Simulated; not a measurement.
# Preparing Li3As (P6_3/mmc) as a host crystal, part 2 of 3

Aim: the runs on the perfect crystal Li3As (P6_3/mmc) that a defect calculation needs first.

Plane-wave PAW DFT, LDA; relaxation of the host's cell and atoms; PAW set soft_1 (the session's first sound run).

So far. Step 3 (Dielectric tensors of the host): The principal values of the electronic dielectric tensor are 7.46, 7.46 and 7.66. The principal values of the static dielectric tensor are 11.25, 11.25 and 11.98.

**4. Primitive cell on a dense mesh**

A dense mesh gives the host's converged energy, against which the supercell's sampling is tested.

This step: plane-wave PAW DFT, LDA; single point of the host's primitive cell on a dense mesh; PAW set soft_1.

Contents of dense/input.yaml:

```yaml
crystal:
  lattice:
    - [4.2572871833, -2.83e-08, 0.0]
    - [-2.1286435671, 3.6869188661, 0.0]
    - [0.0, 0.0, 7.5979215061]
  atoms:
    - { symbol: Li, position: [0.0, 0.0, 0.25] }
    - { symbol: Li, position: [0.0, 0.0, 0.75] }
    - { symbol: Li, position: [0.3333333333, 0.6666666667, 0.585206845] }
    - { symbol: Li, position: [0.6666666667, 0.3333333333, 0.085206845] }
    - { symbol: Li, position: [0.6666666667, 0.3333333333, 0.414793155] }
    - { symbol: Li, position: [0.3333333333, 0.6666666667, 0.914793155] }
    - { symbol: As, position: [0.3333333333, 0.6666666667, 0.25] }
    - { symbol: As, position: [0.6666666667, 0.3333333333, 0.75] }
basis:
  ecutwfc: 420
  xc_grid: 2
hamiltonian:
  xc: lda
  pseudopotentials: { kind: paw, paw: { folder: soft_1 }, xc_functional: pbe }
kpoints:
  mp_grid: { grid: [7, 7, 4] }
scf:
  occupations: { method: fermi_dirac, width: 0.01 }
  max_iter: 80
```

Run with:

```bash
dft run input.yaml --threads 4 --pin off --max-ram 15073MiB --backend cpu --events-out ev --progress --plain --runs-dir out
```

Numbers of over 12 decimals in the logs are rounded to 6 here.

Log:

```text
[...]
Crystal: 8 atoms, lattice volume = 119.259 Å³
Basis set: ecut = 420 eV, 2335 PW (Γ), exchange–correlation on 60×60×108 points (8 copies of the dense FFT grid, shifted against one another)
Bands: 32, of which v1, the nominal top of the filled ones, is band 24 counted from 1 (23 counted from 0)
Symmetry: 24 space group operations
[...]
k-points: 24 of 196
[...]
SCF iter   1: F=—  HF=-10763.595726 eV  |F-HF|=—  |Δ(HF+E_count)|=         —  Δρ=2.82e-2  dr2=8.72e-1  ethr=3.10e-3  ⟨swp⟩=5.5  Hψ=3187  notcnv=0
[...]
SCF iter   8: F=-10763.336708 eV  HF=-10763.336708 eV  |F-HF|=2.48e-9  |Δ(HF+E_count)|=   6.31e-8  Δρ=1.38e-6  dr2=3.06e-9  ethr=2.48e-10  ⟨swp⟩=2.0  Hψ=1416  notcnv=0
SCF 1 converged in 8 iterations: F = -10763.336708 eV  dr2 = 3.06e-9
[...]
SCF converged after 8 iterations
Free energy (F): -10763.336708 eV
[...]
Internal energy: -10763.336708 eV  (E = F + TS)
E sigma→0 (E₀):  -10763.336708 eV
Fermi energy:    4.819313 eV
[...]
```

It took 2.2 s on 4 threads of Arm Neoverse V1, shared host; peak memory 0.42 GiB; 7.1 s of CPU time.

**5. Self-consistent run**

This step: plane-wave PAW DFT, LDA; single point of the defect-free supercell, a test of its k-points; PAW set soft_1.

System of this step: Li3As (P6_3/mmc). Symmetry: P6_3/mmc, No. 194, hexagonal system. Conventional cell: a = 4.257 Å, b = 4.257 Å, c = 7.598 Å, α = 90.00°, β = 90.00°, γ = 120.00°. Nearest to Li lie 3 As at 2.46 Å and 6 Li at 2.76 Å. Nearest to Li lie 7 Li at 2.50 to 2.78 Å and 4 As at 2.55 to 2.76 Å. As has 11 Li at 2.46 to 2.76 Å nearest. Farther neighbours are not listed.

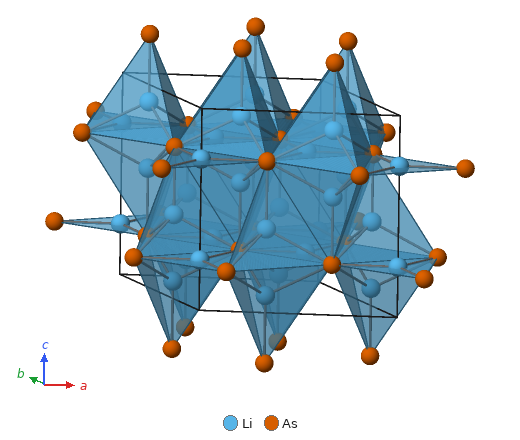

The cell of this step (lithium blue, arsenic orange). Some periodic images of atoms are drawn too.

Contents of pristine.sampling/input.yaml:

```yaml
crystal:
  lattice:
    - [6.3859307994, 3.6869188094, 0.0]
    - [-6.3859307504, 3.6869188944, 0.0]
    - [0.0, 0.0, 7.5979215061]
  atoms:
    - { symbol: Li, position: [0.0, 0.0, 0.25] }
    - { symbol: Li, position: [0.3333333333, 0.6666666667, 0.25] }
    - { symbol: Li, position: [0.6666666667, 0.3333333333, 0.25] }
    - { symbol: Li, position: [0.0, 0.0, 0.75] }
    - { symbol: Li, position: [0.3333333333, 0.6666666667, 0.75] }
    - { symbol: Li, position: [0.6666666667, 0.3333333333, 0.75] }
    - { symbol: Li, position: [0.0, 0.6666666667, 0.585206845] }
    - { symbol: Li, position: [0.3333333333, 0.3333333334, 0.585206845] }
    - { symbol: Li, position: [0.6666666667, 0.0, 0.585206845] }
    - { symbol: Li, position: [0.0, 0.3333333333, 0.085206845] }
    - { symbol: Li, position: [0.3333333333, 0.0, 0.085206845] }
    - { symbol: Li, position: [0.6666666667, 0.6666666666, 0.085206845] }
    - { symbol: Li, position: [0.0, 0.3333333333, 0.414793155] }
    - { symbol: Li, position: [0.3333333333, 0.0, 0.414793155] }
    - { symbol: Li, position: [0.6666666667, 0.6666666666, 0.414793155] }
    - { symbol: Li, position: [0.0, 0.6666666667, 0.914793155] }
    - { symbol: Li, position: [0.3333333333, 0.3333333334, 0.914793155] }
    - { symbol: Li, position: [0.6666666667, 0.0, 0.914793155] }
    - { symbol: As, position: [0.0, 0.6666666667, 0.25] }
    - { symbol: As, position: [0.3333333333, 0.3333333334, 0.25] }
    - { symbol: As, position: [0.6666666667, 0.0, 0.25] }
    - { symbol: As, position: [0.0, 0.3333333333, 0.75] }
    - { symbol: As, position: [0.3333333333, 0.0, 0.75] }
    - { symbol: As, position: [0.6666666667, 0.6666666666, 0.75] }
basis:
  ecutwfc: 420
  xc_grid: 2
hamiltonian:
  xc: lda
  pseudopotentials: { kind: paw, paw: { folder: soft_1 }, xc_functional: pbe }
kpoints:
  mp_grid: { grid: [1, 1, 1], shift: [0.25, 0.25, 0.25] }
scf:
  occupations: { method: fermi_dirac, width: 0.01 }
  max_iter: 80
```

Log:

```text
[...]
Crystal: 24 atoms, lattice volume = 357.777 Å³
Basis set: ecut = 420 eV, 7021 PW (Γ), exchange–correlation on 100×100×108 points (8 copies of the dense FFT grid, shifted against one another)
Bands: 96, of which v1, the nominal top of the filled ones, is band 72 counted from 1 (71 counted from 0)
Symmetry: 12 space group operations
k-points: 1
[...]
SCF iter   1: F=—  HF=-32291.182519 eV  |F-HF|=—  |Δ(HF+E_count)|=         —  Δρ=2.83e-2  dr2=2.70e0  ethr=3.10e-3  ⟨swp⟩=6.0  Hψ=361  notcnv=0  defer=11
[...]
SCF iter   8: F=-32290.370285 eV  HF=-32290.370285 eV  |F-HF|=1.25e-7  |Δ(HF+E_count)|=   3.01e-7  Δρ=3.24e-6  dr2=1.58e-7  ethr=2.48e-10  ⟨swp⟩=3.0  Hψ=173  notcnv=0
SCF 1 converged in 8 iterations: F = -32290.370285 eV  dr2 = 1.58e-7
[...]
SCF converged after 8 iterations
Free energy (F): -32290.370285 eV
[...]
Internal energy: -32290.370285 eV  (E = F + TS)
E sigma→0 (E₀):  -32290.370285 eV
Fermi energy:    5.095044 eV
[...]
```

Elapsed: 1.7 s, on 4 threads; peak memory 0.48 GiB.

This step gave:

- energy over dense mesh: -0.01501 eV/atom

**6. Defect free supercell relaxed from its symmetric sites**

This cell, the one that will hold the defects, is built from the relaxed host. Its coarser k-points can move the atoms a little, so it is relaxed from the symmetric sites, as the reference for the test of stability.

This step: plane-wave PAW DFT, LDA; relaxation of the defect-free supercell from its symmetric sites; PAW set soft_1.

pristine.symmetric/input.yaml, as its differences from pristine.sampling/input.yaml of step 5:

```diff
@@ -41 +41,12 @@
   max_iter: 80
+output:
+  forces: true
+relax:
+  f_tol: 0.01
+  max_steps: 60
+  escape_saddle: false
+checkpoint:
+  write: "../pristine.symmetric.run"
+  compress: false
+  write_wavefunctions: false
+  write_every: 100000
```

Log:

```text
[...]
Crystal: 24 atoms, lattice volume = 357.777 Å³
Basis set: ecut = 420 eV, 7021 PW (Γ), exchange–correlation on 100×100×108 points (8 copies of the dense FFT grid, shifted against one another)
Bands: 96, of which v1, the nominal top of the filled ones, is band 72 counted from 1 (71 counted from 0)
Symmetry: 12 space group operations
k-points: 1
[...]
SCF iter   1: F=—  HF=-32291.182518 eV  |F-HF|=—  |Δ(HF+E_count)|=         —  Δρ=2.83e-2  dr2=2.70e0  ethr=3.10e-3  ⟨swp⟩=6.0  Hψ=361  notcnv=0  defer=11
[...]
SCF iter   7: F=-32290.370285 eV  HF=-32290.370284 eV  |F-HF|=8.30e-8  |Δ(HF+E_count)|=   1.19e-6  Δρ=1.43e-5  dr2=8.89e-7  ethr=1.74e-9  ⟨swp⟩=4.0  Hψ=299  notcnv=0
SCF 1 converged in 7 iterations: F = -32290.370285 eV  dr2 = 8.89e-7
[...]
relax step   1: F+E_penalty+E_count = -32290.37028458 eV  Δ(F+E_penalty+E_count) = +0.000e0 eV  max|allowed force component| = 1.167e-1 eV/Å  Δτ_max = 0.0000 Å  (7 SCF iters, dr2 threshold 2.50e-6 eV, accepted)
[...]
relax step   2: F+E_penalty+E_count = -32290.39360950 eV  Δ(F+E_penalty+E_count) = -2.332e-2 eV  max|allowed force component| = 7.915e-2 eV/Å  Δτ_max = 0.0513 Å  (6 SCF iters, dr2 threshold 8.51e-7 eV, accepted)
relax step   3: F+E_penalty+E_count = -32290.39907463 eV  Δ(F+E_penalty+E_count) = -5.465e-3 eV  max|allowed force component| = 9.047e-3 eV/Å  Δτ_max = 0.0142 Å  (5 SCF iters, dr2 threshold 3.92e-7 eV, accepted)
[...]
SCF iter   2: F=-32290.399075 eV  HF=-32290.399075 eV  |F-HF|=5.82e-10  |Δ(HF+E_count)|=   3.87e-8  Δρ=1.66e-6  dr2=1.15e-8  ethr=3.46e-11  ⟨swp⟩=4.0  Hψ=254  notcnv=0
SCF 4 converged in 2 iterations: F = -32290.399075 eV  dr2 = 1.15e-8
relax step   4: F+E_penalty+E_count = -32290.39907468 eV  Δ(F+E_penalty+E_count) = -5.589e-8 eV  max|allowed force component| = 9.042e-3 eV/Å  Δτ_max = 0.0000 Å  (2 SCF iters, accepted)
SCF converged after 2 iterations
Free energy (F): -32290.399075 eV
[...]
Internal energy: -32290.399075 eV  (E = F + TS)
E sigma→0 (E₀):  -32290.399075 eV
Fermi energy:    5.108242 eV
[...]
--- Forces (eV/Å), atoms counted from 1 ---
  atom   1  Li     0.00000000     0.00713316     0.00117134
  atom   2  Li     0.00000000     0.00713316     0.00117134
  atom   3  Li     0.00000000     0.00713316     0.00117134
  atom   4  Li    -0.00000000    -0.00713316    -0.00117134
  atom   5  Li    -0.00000000    -0.00713316    -0.00117134
  atom   6  Li    -0.00000000    -0.00713316    -0.00117134
  atom   7  Li    -0.00000000    -0.00466142    -0.00214458
  atom   8  Li    -0.00000000    -0.00466142    -0.00214458
  atom   9  Li    -0.00000000    -0.00466142    -0.00214458
  atom  10  Li     0.00000000     0.00420225    -0.00004258
  atom  11  Li     0.00000000     0.00420225    -0.00004258
  atom  12  Li     0.00000000     0.00420225    -0.00004258
  atom  13  Li     0.00000000     0.00466142     0.00214458
  atom  14  Li     0.00000000     0.00466142     0.00214458
  atom  15  Li     0.00000000     0.00466142     0.00214458
  atom  16  Li    -0.00000000    -0.00420225     0.00004258
  atom  17  Li    -0.00000000    -0.00420225     0.00004258
  atom  18  Li    -0.00000000    -0.00420225     0.00004258
  atom  19  As    -0.00000000    -0.00904170     0.00200938
  atom  20  As    -0.00000000    -0.00904170     0.00200938
  atom  21  As    -0.00000000    -0.00904170     0.00200938
  atom  22  As     0.00000000     0.00904170    -0.00200938
  atom  23  As     0.00000000     0.00904170    -0.00200938
  atom  24  As     0.00000000     0.00904170    -0.00200938
  max |Σ_I F_I| component: 3.47e-18 eV/Å
--- Relaxed structure (4 steps of the walk, 4 accepted, 0 SCFs on fresh bases) ---
  F+E_penalty+E_count = -32290.39907468 eV   max|allowed force component| = 9.042e-3 eV/Å
  atoms:
    - { symbol: Li, position: [-0.005562, -0.005562, 0.253921] }
    - { symbol: Li, position: [0.327771, 0.661105, 0.253921] }
    - { symbol: Li, position: [0.661105, 0.327771, 0.253921] }
    - { symbol: Li, position: [0.005562, 0.005562, 0.746079] }
    - { symbol: Li, position: [0.338895, 0.672229, 0.746079] }
    - { symbol: Li, position: [0.672229, 0.338895, 0.746079] }
    - { symbol: Li, position: [-0.000522, 0.666145, 0.584687] }
    - { symbol: Li, position: [0.332812, 0.332812, 0.584687] }
    - { symbol: Li, position: [0.666145, -0.000522, 0.584687] }
    - { symbol: Li, position: [-0.002748, 0.330585, 0.088648] }
    - { symbol: Li, position: [0.330585, -0.002748, 0.088648] }
    - { symbol: Li, position: [0.663918, 0.663918, 0.088648] }
    - { symbol: Li, position: [0.000522, 0.333855, 0.415313] }
    - { symbol: Li, position: [0.333855, 0.000522, 0.415313] }
    - { symbol: Li, position: [0.667188, 0.667188, 0.415313] }
    - { symbol: Li, position: [0.002748, 0.669415, 0.911352] }
    - { symbol: Li, position: [0.336082, 0.336082, 0.911352] }
    - { symbol: Li, position: [0.669415, 0.002748, 0.911352] }
    - { symbol: As, position: [-0.005257, 0.661410, 0.247712] }
    - { symbol: As, position: [0.328077, 0.328077, 0.247712] }
    - { symbol: As, position: [0.661410, -0.005257, 0.247712] }
    - { symbol: As, position: [0.005257, 0.338590, 0.752288] }
    - { symbol: As, position: [0.338590, 0.005257, 0.752288] }
    - { symbol: As, position: [0.671923, 0.671923, 0.752288] }
```

Run time: 4.8 s. Hardware: 4 threads; peak memory 0.51 GiB; 13 s of CPU time.

The steps of the relaxation:

```
step  energy less that of the first step (eV)  largest force component (eV/Å)
   1                                   0.0000                          0.1167
   2                                  -0.0233                          0.0792
   3                                  -0.0288                          0.0090
   4                                  -0.0288                          0.0090
```

Forces are held to the 12 operations that the run works with; a distortion that breaks them can't arise in this run.

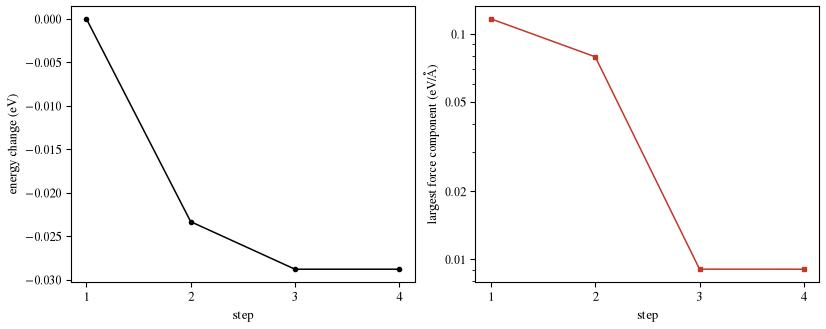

Energy and largest force along the relaxation.

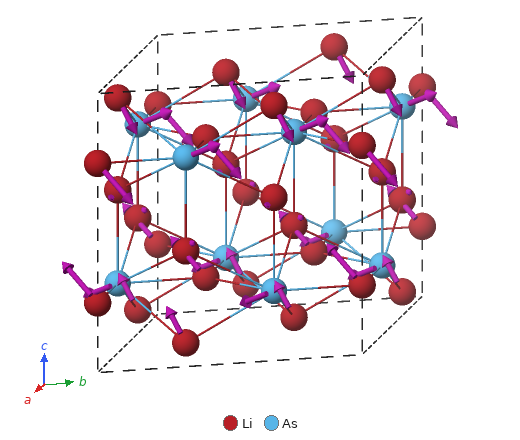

Displacements in the relaxation, exaggerated; the longest in the cell stands for 0.05 Å. Some periodic images of atoms are drawn too.

The atoms that moved most (Å):

```
atom     dx      dy      dz  length
 Li2  0.000  -0.041   0.030   0.051
 Li4  0.000   0.041  -0.030   0.051
 Li1  0.000  -0.041   0.030   0.051
 Li6  0.000   0.041  -0.030   0.051
 Li5  0.000   0.041  -0.030   0.051
 Li3  0.000  -0.041   0.030   0.051
As20  0.000  -0.039  -0.017   0.042
As21  0.000  -0.039  -0.017   0.042
```

Final coordinates:

```xyz
24
Lattice="6.3859 3.6869 0.0000 -6.3859 3.6869 0.0000 0.0000 0.0000 7.5979" Properties=species:S:1:pos:R:3 pbc="T T T"
Li    0.0000   -0.0410    1.9293
Li   -2.1286    3.6459    1.9293
Li    2.1286    3.6459    1.9293
Li    0.0000    0.0410    5.6687
Li   -2.1286    3.7279    5.6687
Li    2.1286    3.7279    5.6687
Li   -4.2573    2.4541    4.4424
Li    0.0000    2.4541    4.4424
Li    4.2573    2.4541    4.4424
Li   -2.1286    1.2087    0.6735
Li    2.1286    1.2087    0.6735
Li    0.0000    4.8956    0.6735
Li   -2.1286    1.2328    3.1555
Li    2.1286    1.2328    3.1555
Li    0.0000    4.9197    3.1555
Li   -4.2573    2.4782    6.9244
Li    0.0000    2.4782    6.9244
Li    4.2573    2.4782    6.9244
As   -4.2573    2.4192    1.8821
As    0.0000    2.4192    1.8821
As    4.2573    2.4192    1.8821
As   -2.1286    1.2677    5.7158
As    2.1286    1.2677    5.7158
As    0.0000    4.9547    5.7158
```

The relaxation ends 1.2 meV an atom lower, with a largest force component of 0.0090 eV/Å.

[end of part 2 of 3]

[Logs are printed without paths, hosts, clocks, repeated set-up lines and the standing remarks that a program may print on its own settings, such as how far it seeks lower states.]

[Hosts, paths, dates, database ids (printed as entryN), source tags and the programs' standing remarks are cut or masked in the printed files.]

[Runs of the host that timed out are not shown.]

[For some hosts the program warned that the k-mesh of the response run may be too coarse for force constants and the static dielectric constant; such warnings are not always shown.]

[The program warned that the k-mesh of a response run behind this text may be too coarse: force constants, and the static dielectric constant and all else formed from them, are not shown converged.]
